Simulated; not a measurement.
# B on Zr (100)

This session takes Zr and sets out to find where and how strongly B adsorbs.

Program: an electronic-structure code. Level of theory: DFT PBEsol, scalar-relativistic, plane waves, PAW. These are calculated values, not measurements.

1 further run of the same task is left out (set aside as unsound or not needed).

## 1. The structure to begin with

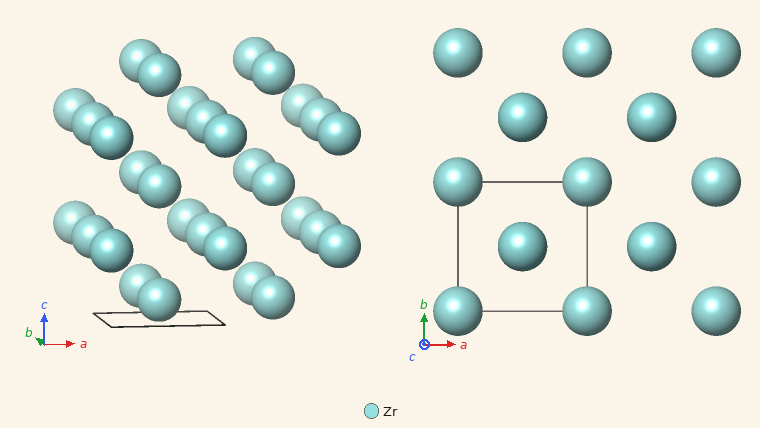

The starting structure, seen from the side (left, normal up) and from above (right) (zirconium light teal; 2×2 surface cells, with atoms on the cell's edges repeated; the outline under the slab is one cell, and the vacuum is left out).

Coordinates:

```xyz
5
Lattice="3.5211 0.0000 0.0000 0.0000 3.5211 0.0000 0.0000 0.0000 24.0421" Properties=species:S:1:pos:R:3 pbc="T T T"
Zr    1.7605    1.7605    8.5000
Zr    0.0000    0.0000   10.2605
Zr    1.7605    1.7605   11.9920
Zr    0.0000    0.0000   13.7292
Zr    1.7605    1.7605   15.4187
```

Miller indices refer to the conventional cell of the relaxed bulk, Im-3m (No. 229): a = 3.521 Å, b = 3.521 Å, c = 3.521 Å, α = 90.00°, β = 90.00°, γ = 90.00°.

This (100) slab, 7.0 Å thick as cut, with 17 Å of vacuum; its outer planes are Zr (top) and Zr (bottom), was relaxed beforehand with its lower half held: -20640.3265 eV, work function 3.31 eV.

## 2. B at the top (Zr) site

input.yaml

```yaml
crystal:
  lattice:
    - [3.5210548567, 0.0, 0.0]
    - [0.0, 3.5210548567, 0.0]
    - [0.0, 0.0, 26.0421097133]
  atoms:
    - { symbol: Zr, position: [0.5, 0.5, 0.3263944471] }
    - { symbol: Zr, position: [0.0, 0.0, 0.3939975502] }
    - { symbol: Zr, position: [0.5, 0.5, 0.4604863381] }
    - { symbol: Zr, position: [0.0, 0.0, 0.5271905631] }
    - { symbol: Zr, position: [0.5, 0.5, 0.5920664182] }
    - { symbol: B, position: [0.5, 0.5, 0.6919047197] }
basis:
  ecutwfc: 420
kpoints:
  mp_grid: { grid: [8, 8, 1] }
hamiltonian:
  xc: pbesol
scf:
  occupations: { method: gaussian, width: 0.1 }
output:
  forces: true
  eigenvalues: true
relax:
  adjacent_minimum: "off"
  f_tol: 0.03
  max_steps: 70
  constraints: [{ sites: [0, 1] }]
efield:
  axis: 3
  dipole_correction: true
```

The log of the run:

```text
Warning: RAYON_NUM_THREADS=1 ignored (pool sized by the plan → 1); use --threads N
Engine: dft, x86_64-unknown-linux-gnu
Pseudopotentials: kind: paw
Pseudopotential: Zr, paw, valence charge 12, recommended cutoff 420 eV (normal), Zr.paw
Pseudopotential: B, paw, valence charge 3, recommended cutoff 420 eV (normal), B.paw
Functional definition: PBEsol
  exchange = pbesol_x
  correlation = pbesol_c
Crystal: 6 atoms, lattice volume = 322.866 Å³
Basis set: ecut = 420 eV, 6283 PW (Γ), exchange–correlation on 48×48×360 points (8 copies of the dense FFT grid, shifted against one another)
Bands: 38, of which v1, the nominal top of the filled ones, is band 32 counted from 1 (31 counted from 0)
Symmetry: 8 space group operations
Space group: P4mm (ITA 99), of the structure as read, at distance tolerance 6.9e-5 Å
k-points: 15 of 64
Non-local potential: Zr, projectors of the file, l = 0: 3, l = 1: 2, l = 2: 2, l = 3: 2
Non-local potential: B, projectors of the file, l = 0: 2, l = 1: 2, l = 2: 1
PAW form: soft (Blöchl's): semilocal exchange-correlation on the pseudo side does not see the compensation charge
PAW frozen core: Zr, regenerated for the run's functional, and the local potential with it (the file was generated under x = pbe(κ = 0.804, μ = 0.2195149727645171), c = pbe(β = 0.06672455060314922))
PAW frozen core: B, regenerated for the run's functional, and the local potential with it (the file was generated under x = pbe(κ = 0.804, μ = 0.2195149727645171), c = pbe(β = 0.06672455060314922))
PAW one-centre angular grid: Zr, 590 points (default); XC on 64 Gauss nodes
PAW one-centre angular grid: B, 110 points (default); XC on 64 Gauss nodes
Initial density: superposition of atomic densities (neutral atoms: chi_scale 0, normalization atom), corrected by the library's trained network
Initial wavefunctions: pseudopotential atomic-orbital guess
Functional: x = pbesol(κ = 0.804, μ = 0.12345679012345678), c = pbesol(β = 0.046)
SCF iter   1: F=—  HF=-20788.734688 eV  |F-HF|=—  |Δ(HF+E_count)|=         —  Δρ=9.85e-3  dr2=9.66e0  ethr=1.77e-3  p=-0.160 e·Å  D=-8.94e-2 V/Å  ΔV_dip=2.33 eV  dr2_dipole=4.69e0  V_vac-E_F(+/−)=5.64/3.32 eV  ⟨swp⟩=9.3  Hψ=2701  notcnv=0
efield: sawtooth ramp at fractional position 0.9591 (placed from the atoms, in the widest stretch of the axis that holds none; the zero of the levels goes with the place), width 0.1000; the density the first Hamiltonian is built on has a dipole p = -0.160 e·Å; the dipole correction subtracts the counter field D = -8.94e-2 V/Å, which shifts the + side's vacuum level by +2.33 eV against the − side's; the planar-averaged density in the ramp window peaks in size at 6.0e-5 e/Å³
preconditioner: auto → LDOS  [metal: Δε(μ)=0.012 eV  Ē_g=2.412 eV  σ=0.100 eV  W_gap=0.07  n_scr=52 (ndim 8)  ℏωp=9.9 eV  f_vac=0.497  D(μ)=12.49/eV (n_scr^D=116)  β→1.0]
SCF iter   2: F=—  HF=-20788.617455 eV  |F-HF|=—  |Δ(HF+E_count)|=   1.17e-1  Δρ=4.12e-3  dr2=1.37e-1  ethr=1.77e-3  p=-0.154 e·Å  D=-8.64e-2 V/Å  ΔV_dip=2.25 eV  dr2_dipole=1.15e-2  V_vac-E_F(+/−)=5.58/3.33 eV  ⟨swp⟩=2.1  Hψ=931  notcnv=0  defer=1
SCF iter   3: F=—  HF=-20788.605774 eV  |F-HF|=—  |Δ(HF+E_count)|=   1.17e-2  Δρ=1.84e-3  dr2=6.72e-2  ethr=2.17e-4  p=-0.144 e·Å  D=-8.05e-2 V/Å  ΔV_dip=2.10 eV  dr2_dipole=2.81e-2  V_vac-E_F(+/−)=5.41/3.31 eV  ⟨swp⟩=2.0  Hψ=799  notcnv=0  defer=5
SCF iter   4: F=—  HF=-20788.603929 eV  |F-HF|=—  |Δ(HF+E_count)|=   1.84e-3  Δρ=5.94e-4  dr2=7.90e-3  ethr=1.07e-4  p=-0.141 e·Å  D=-7.93e-2 V/Å  ΔV_dip=2.06 eV  dr2_dipole=3.27e-3  V_vac-E_F(+/−)=5.38/3.32 eV  ⟨swp⟩=1.1  Hψ=610  notcnv=0  defer=5
SCF iter   5: F=—  HF=-20788.604062 eV  |F-HF|=—  |Δ(HF+E_count)|=   1.33e-4  Δρ=1.76e-4  dr2=4.68e-4  ethr=1.25e-5  p=-0.139 e·Å  D=-7.81e-2 V/Å  ΔV_dip=2.03 eV  dr2_dipole=1.23e-4  V_vac-E_F(+/−)=5.36/3.32 eV  ⟨swp⟩=1.3  Hψ=630  notcnv=0  defer=2
SCF iter   6: F=—  HF=-20788.604082 eV  |F-HF|=—  |Δ(HF+E_count)|=   1.98e-5  Δρ=5.20e-5  dr2=2.30e-5  ethr=7.42e-7  p=-0.138 e·Å  D=-7.71e-2 V/Å  ΔV_dip=2.01 eV  dr2_dipole=5.61e-6  V_vac-E_F(+/−)=5.33/3.33 eV  ⟨swp⟩=2.1  Hψ=750  notcnv=0  defer=2
SCF iter   7: F=-20788.604082 eV  HF=-20788.604082 eV  |F-HF|=4.78e-7  |Δ(HF+E_count)|=   4.77e-7  Δρ=1.84e-5  dr2=2.27e-6  ethr=3.57e-8  p=-0.137 e·Å  D=-7.67e-2 V/Å  ΔV_dip=2.00 eV  dr2_dipole=3.02e-8  V_vac-E_F(+/−)=5.32/3.33 eV  ⟨swp⟩=9.9  Hψ=2378  notcnv=0
SCF 1 converged in 7 iterations: F = -20788.604082 eV  dr2 = 2.27e-6
relax step   1: F+E_penalty+E_count = -20788.60408170 eV  Δ(F+E_penalty+E_count) = +0.000e0 eV  max|allowed force component| = 1.338e0 eV/Å  Δτ_max = 0.0000 Å  (7 SCF iters, dr2 threshold 2.25e-5 eV, accepted)
[... 13 lines left out ...]
relax step   2: F+E_penalty+E_count = -20788.78387658 eV  Δ(F+E_penalty+E_count) = -1.798e-1 eV  max|allowed force component| = 5.368e-1 eV/Å  Δτ_max = 0.1921 Å  (8 SCF iters, dr2 threshold 1.00e-4 eV, accepted)
[... 11 lines left out ...]
relax step   3: F+E_penalty+E_count = -20788.80683502 eV  Δ(F+E_penalty+E_count) = -2.296e-2 eV  max|allowed force component| = 1.012e-1 eV/Å  Δτ_max = 0.0931 Å  (7 SCF iters, dr2 threshold 1.80e-5 eV, accepted)
[... 11 lines left out ...]
relax step   4: F+E_penalty+E_count = -20788.80768053 eV  Δ(F+E_penalty+E_count) = -8.455e-4 eV  max|allowed force component| = 1.415e-2 eV/Å  Δτ_max = 0.0153 Å  (8 SCF iters, accepted)
SCF converged after 8 iterations
Free energy (F): -20788.807681 eV
Harris-Foulkes:  -20788.807681 eV  (|F-HF|=6.15e-9)
Internal energy: -20788.756757 eV  (E = F + TS)
E sigma→0 (E₀):  -20788.782219 eV
Entropy (-TS):   -0.050923 eV (-8.487 meV/atom)
Fermi energy:    2.485577 eV
Dipole field:    D = -0.075775 V/Å  (p = -0.135203 e·Å, saw-weighted, corrected)
Work function:   Φ+ = 5.3029 eV   Φ− = 3.3296 eV
Levels:          The Fermi level and band energies are counted from a zero that moves with the ramp; work functions are not
--- Per-component energies (eV) ---
  E_band       = -1156.429641
  E_kinetic    = 1695.375414
  E_local      = -54108.400597  (includes V_loc(G=0)·N_el)
  E_nonlocal   = 430.508821
  E_hartree    = 26110.301349
  E_xc         = -824.726388
  E_vxc        = -977.331664  (∫ρ·V_xc dr)
  E_paw        = -14577.249109  (= ΣΔE_a)
  E_vpaw       = -412.550821  (= ΣTr[D̂ρ^β])
  E_aug_tail   = 0.000117  (compensation charges beyond the density's cutoff)
  E_efield     = 0.005123  (sawtooth field / dipole correction)
  E_vefield    = -4.641366  (∫n·V_field dr)
  E_ewald      = 20484.585200
  E_core_change = 0.843313  (= ΣΔE_core)
  E_smearing   = -0.050923  (= −TS)
  E_closure    = 0.000000  (closes the sum)
  Σ components = -20788.807681   (vs F -20788.807681, Δ=0.00e0)
--- Forces (eV/Å), atoms counted from 1 ---
  atom   1  Zr     0.00000000    -0.00000000     0.31710568
  atom   2  Zr    -0.00000000    -0.00000000    -0.32053064
  atom   3  Zr     0.00000000     0.00000000     0.00625294
  atom   4  Zr     0.00000000    -0.00000000     0.00216616
  atom   5  Zr     0.00000000     0.00000000     0.00914264
  atom   6  B     -0.00000000     0.00000000    -0.01415085
  max |Σ_I F_I| component: 1.41e-5 eV/Å
--- Band table (eV; the first three rows and the last of 15) ---
  k-point 0: bands = ["-46.5105", "-46.0002", "-45.6594", "-45.5448", "-45.3827", "-24.6872", "-24.4443", "-24.4443", "-24.1486", "-24.0799", "-24.0799", "-23.9085", "-23.7751", "-23.7751", "-23.7101", "-23.5041", "-23.5041", "-23.3118", "-23.2029", "-23.2029", "-3.5410", "-2.3613", "-1.1514", "-0.0171", "0.0679", "0.1836", "0.6804", "0.8204", "2.1252", "2.4020", "2.8077", "3.4613", "3.4613", "3.6266", "3.6266", "3.8003", "3.8677", "3.9841"]
[... 3 lines left out ...]
--- Relaxed structure (4 steps of the walk, 4 accepted, 0 SCFs on fresh bases) ---
  F+E_penalty+E_count = -20788.80768053 eV   max|allowed force component| = 1.415e-2 eV/Å
  atoms:
    - { symbol: Zr, position: [0.49999999999999994, 0.49999999999999994, 0.3263944471] }
    - { symbol: Zr, position: [0.0, 0.0, 0.3939975502] }
    - { symbol: Zr, position: [0.49999999999999994, 0.49999999999999994, 0.46170282434589127] }
    - { symbol: Zr, position: [2.335842028223211e-21, -1.093950547644835e-34, 0.5271921886181269] }
    - { symbol: Zr, position: [0.49999999999999994, 0.49999999999999994, 0.5962092971348987] }
    - { symbol: B, position: [0.49999999999999994, 0.49999999999999994, 0.6844140708711232] }
```

It took 35 s on 1 thread of an x86-64 CPU, shared host; peak memory 0.56 GiB.

Relaxation path:

| step | energy from step 1 (eV/cell) | largest force component (eV/Å) |
| --- | --- | --- |
| 1 | 0.0000 | 1.3377 |
| 2 | -0.1798 | 0.5368 |
| 3 | -0.2028 | 0.1012 |
| 4 | -0.2036 | 0.0142 |

Step 1 is the start.

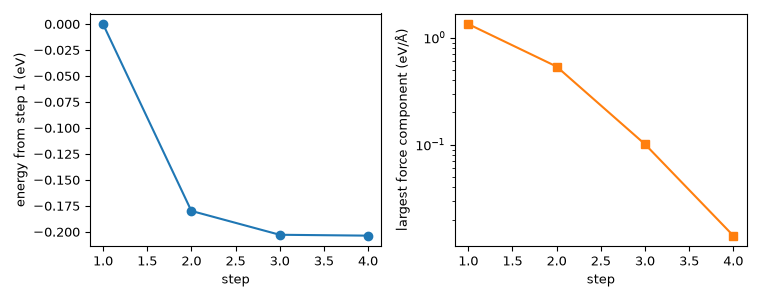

Energy and largest force along the relaxation.

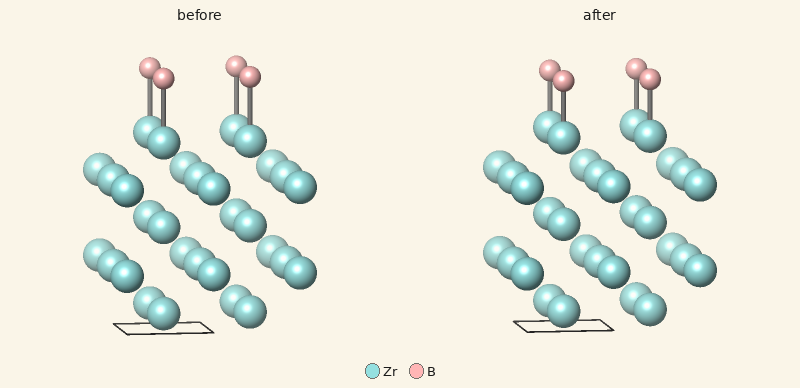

The structure before (left) and after (right) the relaxation, drawn at the same scale.

The cell repeats along c, and a dipole correction in the vacuum removes the field between the copies.

Atoms 1, 2, counted from 1, stay fixed.

This gives work function 5.30 eV (top face), 3.33 eV (bottom face); dipole along +c -0.135 e·Å per cell.

[end of part 1 of 3]
